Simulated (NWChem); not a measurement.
# OPBE/DGauss-DZVP run of CH5N (methylamine)

What is the energy difference between two shapes of CH5N (methylamine) at OPBE/DGauss-DZVP? 

The calculation is run with NWChem 7.3.0.

**What was measured.**

NIST CCCBDB quotes, for the gas: dipole moment 1.31 D.

The results are compared with them further down.

## (1) The structure to begin with

The species is CH5N (7 atoms), meant as a singlet with charge 0. As SMILES, `CN`. The coordinates come from a PBE0-D4/def2-TZVP relaxation.

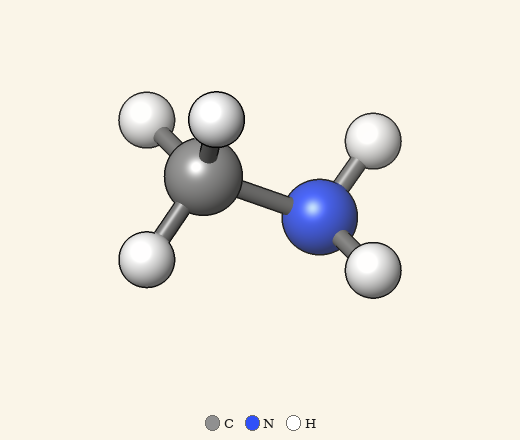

The structure, seen from a chosen angle (carbon grey, nitrogen blue, hydrogen white).

## (2) Energy and gradient at OPBE/DGauss-DZVP

mol.nw

```
start mol
memory total 2200 mb
charge 0

geometry noautosym nocenter noautoz
  C     -0.473800    -0.138400    -0.281500
  N      0.801600     0.390900     0.170500
  H     -0.984400    -0.806400     0.427500
  H     -0.327200    -0.690700    -1.212500
  H     -1.150500     0.689300    -0.505500
  H      1.448000    -0.360600     0.373500
  H      0.686300     0.915800     1.027900
end

basis spherical bse
  * library DGauss-DZVP
end

dft
  xc optx cpbe96
  grid fine
end

task dft gradient
```

On the command line:

```sh
$ nwchem mol.nw > mol.out
```

Output:

```text
[...]
          Wavefunction type:  closed shell.
          No. of atoms     :     7
          No. of electrons :    18
[...]
          Charge           :     0
          Spin multiplicity:     1
[...]
          AO basis - number of functions:    38
[...]
              XC Information
              --------------
                        Slater Exchange Functional  1.052 local
                      OPTX     Exchange Functional  1.432 non-local
            Perdew 1991 LDA Correlation Functional  1.000 local
           PerdewBurkeErnz. Correlation Functional  1.000 non-local
[...]
 d= 0,ls=0.0,diis     1    -95.7921202364 -1.38D+02  1.59D-02  2.27D-01     0.8
[...]
 d= 0,ls=0.0,diis     7    -95.8187594638 -3.19D-07  6.71D-06  1.93D-08     3.1
         Total DFT energy =      -95.818759463761
      One electron energy =     -211.831370883390
           Coulomb energy =       88.004783507478
    Exchange-Corr. energy =      -14.133053738423
 Nuclear repulsion energy =       42.140881650574
[...]
  wavefunction    = closed shell
                         DFT ENERGY GRADIENTS
    atom               coordinates                        gradient
                 x          y          z           x          y          z
   1 C      -0.895352  -0.261538  -0.531958   -0.001675   0.000286  -0.002403
   2 N       1.514804   0.738694   0.322198   -0.001973  -0.005218   0.007729
   3 H      -1.860246  -1.523875   0.807858    0.003034   0.002967  -0.002279
   4 H      -0.618318  -1.305234  -2.291293   -0.000513   0.001574   0.002951
   5 H      -2.174130   1.302588  -0.955256    0.002010  -0.002637   0.000800
   6 H       2.736323  -0.681435   0.705813   -0.002198   0.004454  -0.001912
   7 H       1.296919   1.730611   1.942449    0.001315  -0.001427  -0.004885
[...]
```

It took 4.8 s on 1 thread of Intel Xeon 6975P-C (Granite Rapids), shared host; peak memory 0.11 GiB.

## (3) The distorted shape

input.nw

```
start input
memory 2200 mb
charge 0

geometry units au noautosym nocenter noautoz
  C     -0.74116570    -0.35229219    -0.45600792
  N      1.58590541     1.09132440     0.70932193
  H     -1.76889326    -1.55799982     1.23744747
  H     -0.18727753    -1.35767751    -2.32907044
  H     -1.96947446     1.39675705    -1.09351081
  H      2.74691723    -0.36433542     0.73698941
  H      1.42821532     1.73596856     1.85516681
end

basis "ao basis" spherical bse
  * library DGauss-DZVP
end

dft
  xc optx cpbe96
  grid fine
  noprint "final vectors analysis"
end

task dft gradient
```

On the command line:

```sh
$ nwchem input.nw > input.out
```

Output:

```text
[...]
          Wavefunction type:  closed shell.
          No. of atoms     :     7
          No. of electrons :    18
[...]
          Charge           :     0
          Spin multiplicity:     1
[...]
          AO basis - number of functions:    38
[...]
              XC Information
              --------------
                        Slater Exchange Functional  1.052 local
                      OPTX     Exchange Functional  1.432 non-local
            Perdew 1991 LDA Correlation Functional  1.000 local
           PerdewBurkeErnz. Correlation Functional  1.000 non-local
[...]
 d= 0,ls=0.0,diis     1    -95.5533759760 -1.37D+02  2.90D-02  4.38D-01     0.7
[...]
 d= 0,ls=0.0,diis     8    -95.6075983500 -2.04D-09  5.30D-06  5.25D-08     3.5
         Total DFT energy =      -95.607598350013
      One electron energy =     -210.583631485249
           Coulomb energy =       87.338397234376
    Exchange-Corr. energy =      -14.170449839466
 Nuclear repulsion energy =       41.808085740327
[...]
  wavefunction    = closed shell
                         DFT ENERGY GRADIENTS
    atom               coordinates                        gradient
                 x          y          z           x          y          z
   1 C      -0.741166  -0.352292  -0.456008    0.006120  -0.056318  -0.030592
   2 N       1.585905   1.091324   0.709322   -0.069158   0.446147   0.788247
   3 H      -1.768893  -1.558000   1.237447   -0.019414  -0.021691   0.051669
   4 H      -0.187278  -1.357678  -2.329070    0.006184  -0.009728  -0.039702
   5 H      -1.969474   1.396757  -1.093511   -0.009040   0.041693  -0.012303
   6 H       2.746917  -0.364335   0.736989   -0.029840   0.004871  -0.015293
   7 H       1.428215   1.735969   1.855167    0.115148  -0.404973  -0.742026
[...]
```

Wall time 5.1 s (1 thread of Intel Xeon 6975P-C (Granite Rapids), shared host); peak memory 0.11 GiB.

## (4) Summary of results

Level: OPBE/DGauss-DZVP.

```
                                 quantity         value
                first shape: total energy  -95.81876 Eh
               first shape: dipole moment        1.46 D
                 first shape: HOMO energy      -5.21 eV
                 first shape: LUMO energy       1.78 eV
               first shape: HOMO–LUMO gap       6.99 eV
    first shape: largest force on an atom    0.490 eV/Å
            distorted shape: total energy  -95.60760 Eh
           distorted shape: dipole moment        1.34 D
distorted shape: largest force on an atom   46.711 eV/Å
   energy change with the atoms displaced      5.746 eV
```

With the atoms displaced the energy rises by 5.75 eV (133 kcal/mol). The first shape isn't relaxed at this level, so the change isn't measured from a minimum. The largest force (first shape) is 0.49 eV/Å: the shape isn't a stationary point for this species at this level. Experiment gives 1.31 D for the dipole moment (NIST CCCBDB), so the computed value is 0.15 D (11 %) too high.
